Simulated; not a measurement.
# Run report: Ga8CN8, geometry relaxation (part 1 of 5)

Ga8CN8 (slab, 17 atoms in the cell), computed with DFT PBE, scalar-relativistic, plane waves, PAW, PAW set soft_1, spin-polarised.

The structure derives from an entry of the Crystallography Open Database. The input holds or restrains some coordinates. Forces given for the steps count only the free coordinates.

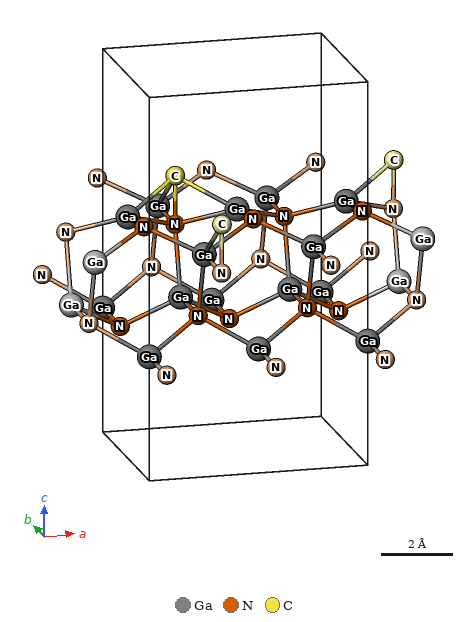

*The input geometry (ball-and-stick view of the cell of the calculation, with the vacuum cut short, seen slightly off an axis; neighbours outside the cell are drawn fainter). An atom can appear more than once, as a periodic image.*

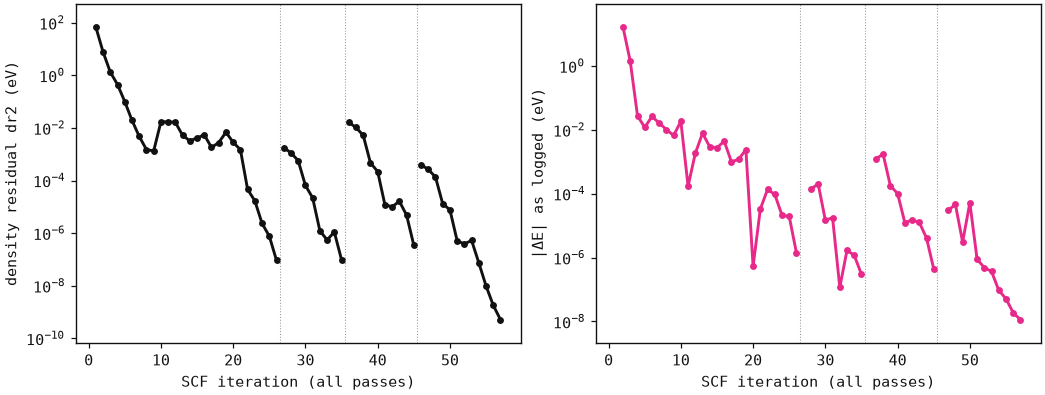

*Convergence of the self-consistent field: density residual dr2 and size of the energy change against the SCF iteration. The dotted lines part the SCF passes of the relaxation: geometry steps, rejected trials and re-solves on a re-selected basis.*

The passes take 26, 9, 10 and 12 iterations.

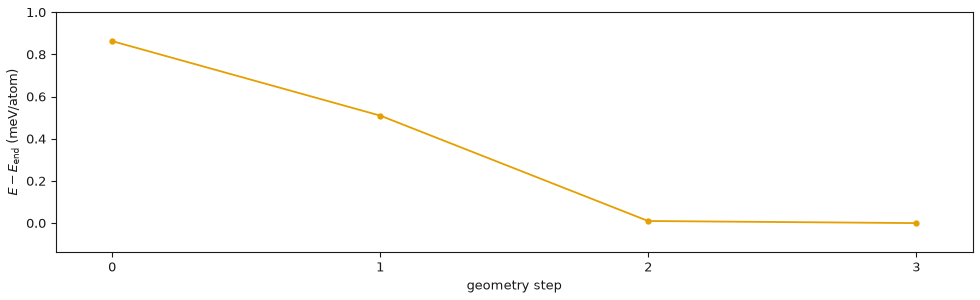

*Progress of the restrained relaxation, step by step (the first geometry is step 0 here and step 1 in the log).*

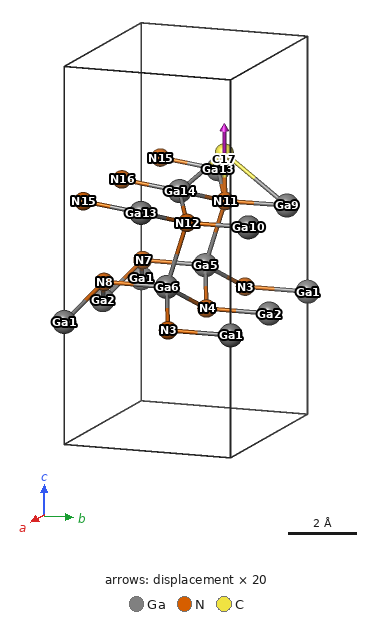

*The starting structure with the displacements as pink arrows, magnified 20 times (ball-and-stick view of the cell of the calculation, with the vacuum cut short, seen slightly off an axis).*

Over 3 geometry steps the energy falls by 0.9 meV per atom. The largest force component goes from 0.68 to 0.005 eV/Å. C17 moves most: 0.046 Å. Ga and N stay in place. The cell doesn't change. Distances before and after: N11–C17 1.450 → 1.496 Å, Ga9–C17 2.441 → 2.468 Å, Ga13–C17 2.005 → 2.025 Å. (Atoms are counted from 1 in the order of the input.)

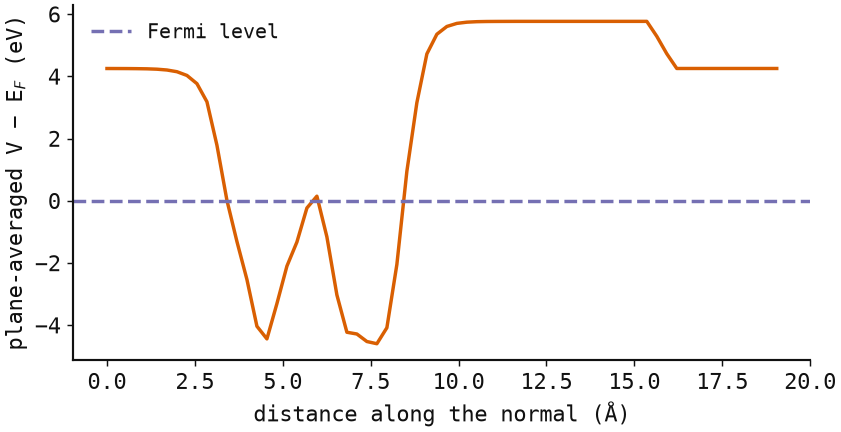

*Plane average of the electrostatic potential energy of an electron across the cell, from the Fermi level.*

The vacuum level lies 5.77 eV above the Fermi level on the upper side and 4.25 eV on the lower.

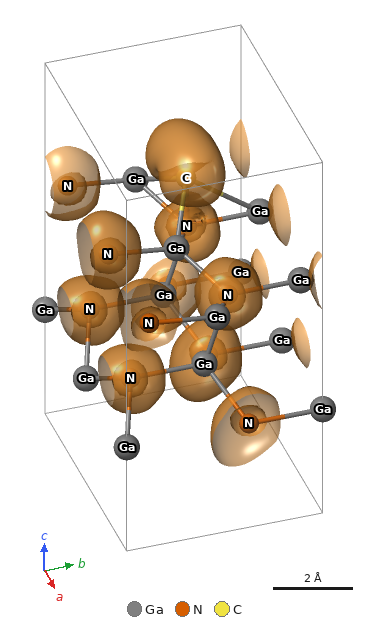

*Isosurface of the electron localisation function at 0.7 (orange), seen at an oblique angle. Core shells and regions of very low density are left out. Sticks mark near contacts.*

Along the contacts the grid gives the following. Ga–N (1.83 Å): the ELF is about 0.55 at the midpoint. The fields are those of the smooth PAW valence density.

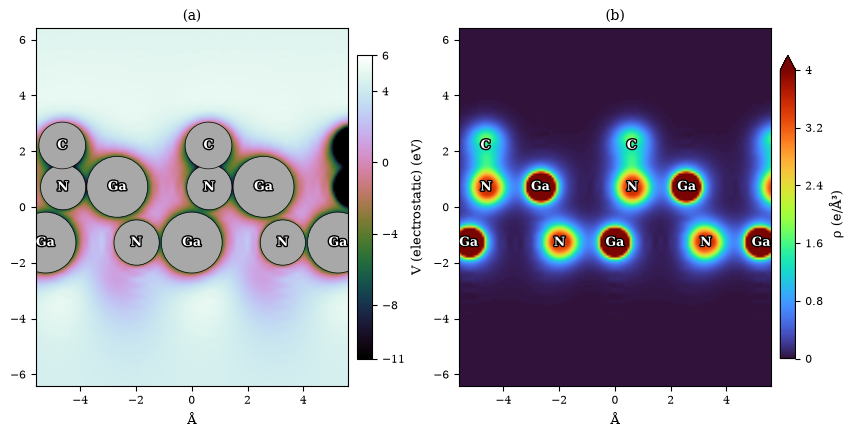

*(a) electrostatic potential energy of an electron; (b) valence pseudo-density on the (100) plane of the calculation cell, a cut from vacuum to vacuum. Grey discs, where drawn, cover atomic cores.*

The section cuts through Ga, N and C sites. C–N (1.50 Å): ρ is about 1.7 e/Å³ halfway. Ga–N (1.94 Å): ρ is about 0.71 e/Å³ halfway. Ga–N (2.08 Å): ρ is about 0.49 e/Å³ halfway. The density dies away to nearly zero in the vacuum.

The input and output of the run follow.

### The input
```yaml
crystal:
  lattice:
    - [6.4373054514, 0.0, 0.0]
    - [0.0, 5.2434880734, 0.0]
    - [0.0, 0.0, 19.1910778269]
  atoms:
    - { symbol: Ga, position: [0.0, 0.0008659249, 0.2084301901] }
    - { symbol: Ga, position: [0.5, 0.0008659249, 0.2084301901] }
    - { symbol: "N", position: [0.0, 0.6241340751, 0.2084301901] }
    - { symbol: "N", position: [0.5, 0.6241340751, 0.2084301901] }
    - { symbol: Ga, position: [0.25, 0.5008659249, 0.2568456578] }
    - { symbol: Ga, position: [0.75, 0.5008659249, 0.2568456578] }
    - { symbol: "N", position: [0.25, 0.1241340751, 0.2568456578] }
    - { symbol: "N", position: [0.75, 0.1241340751, 0.2568456578] }
    - { symbol: Ga, position: [0.25, 0.9918618156, 0.3610150164] }
    - { symbol: Ga, position: [0.75, 0.9918618156, 0.3610150164] }
    - { symbol: "N", position: [0.25, 0.6214454689, 0.360282998] }
    - { symbol: "N", position: [0.75, 0.6214454689, 0.360282998] }
    - { symbol: Ga, position: [0.0, 0.4623164221, 0.3897090819] }
    - { symbol: Ga, position: [0.5, 0.4623164221, 0.3897090819] }
    - { symbol: "N", position: [0.0, 0.1155219646, 0.4007632034] }
    - { symbol: "N", position: [0.5, 0.1155219646, 0.4007632034] }
    - { symbol: C, position: [0.25, 0.6155219646, 0.4358430647], spin: 2.0 }
basis:
  ecutwfc: 420
kpoints:
  mp_grid: { grid: [4, 5, 1] }
hamiltonian:
  xc: pbe
  pseudopotentials: { kind: paw, paw: { folder: soft_1 } }
scf:
  occupations: { method: gaussian, width: 0.05 }
output:
  forces: true
  eigenvalues: true
  populations: true
  write_density: true
  write_potential: true
  elf: true
  volumetric_format: npy
magnetization:
  spin_polarized: true
relax:
  adjacent_minimum: "off"
  f_tol: 0.025
  max_steps: 16
  constraints:
    - { sites: [0, 1, 2, 3, 4, 5, 6, 7, 8, 9, 10, 11, 12, 13, 14, 15] }
    - { sites: [16], fix: xy }
efield:
  axis: 3
  dipole_correction: true
  ramp_width: 0.04
```

Command:
```bash
dft run input.yaml --threads 4 --pin off --max-ram 12288MiB --backend cpu --events-out ev --progress --plain --runs-dir out
```

### Log
```
Engine: dft, aarch64-unknown-linux-gnu
Pseudopotentials: kind: paw
Pseudopotential: Ga, paw, valence charge 13, recommended cutoff 420 eV (normal), [file]
Pseudopotential: N, paw, valence charge 5, recommended cutoff 420 eV (normal), [file]
Pseudopotential: C, paw, valence charge 4, recommended cutoff 420 eV (normal), [file]
Functional definition: PBE
  parameter kappa = 0.804
  parameter beta = 0.06672455060314922
  exchange = pbe_x(kappa = kappa, mu = beta*pi^2/3)
  correlation = pbe_c(beta = beta)
Crystal: 17 atoms, lattice volume = 647.774 Å³
Basis set: ecut = 420 eV, 12697 PW (Γ), exchange–correlation on 90×72×270 points (8 copies of the dense FFT grid, shifted against one another)
Bands: 92, of which v1, the nominal top of the filled ones, is band 74 counted from 1 (73 counted from 0)
Symmetry: 2 space group operations
k-points: 9 of 20 (time reversal used)
Non-local potential: Ga, projectors of the file, l = 0: 2, l = 1: 2, l = 2: 3, l = 3: 1
Non-local potential: N, projectors of the file, l = 0: 2, l = 1: 2, l = 2: 1
Non-local potential: C, projectors of the file, l = 0: 2, l = 1: 2, l = 2: 1
PAW form: soft (Blöchl's): semilocal exchange-correlation on the pseudo side does not see the compensation charge
PAW one-centre angular grid: Ga, 590 points (default); XC on 64 Gauss nodes
PAW one-centre angular grid: N, 110 points (default); XC on 64 Gauss nodes
PAW one-centre angular grid: C, 110 points (default); XC on 64 Gauss nodes
Initial density: superposition of atomic densities (neutral atoms: chi_scale 0, normalization atom)
Starting moments: Σ|m| = 2 μB on 1 of 17 sites
Initial wavefunctions: pseudopotential atomic-orbital guess
Functional: x = pbe(κ = 0.804, μ = 0.2195149727645171), c = pbe(β = 0.06672455060314922)
```

The PBE relaxation behind this (17 atoms in its input) took 4.2 min of wall time on 4 threads of Arm Neoverse V2, with a peak memory of 2 GiB. The host was shared, and the program was a development build.
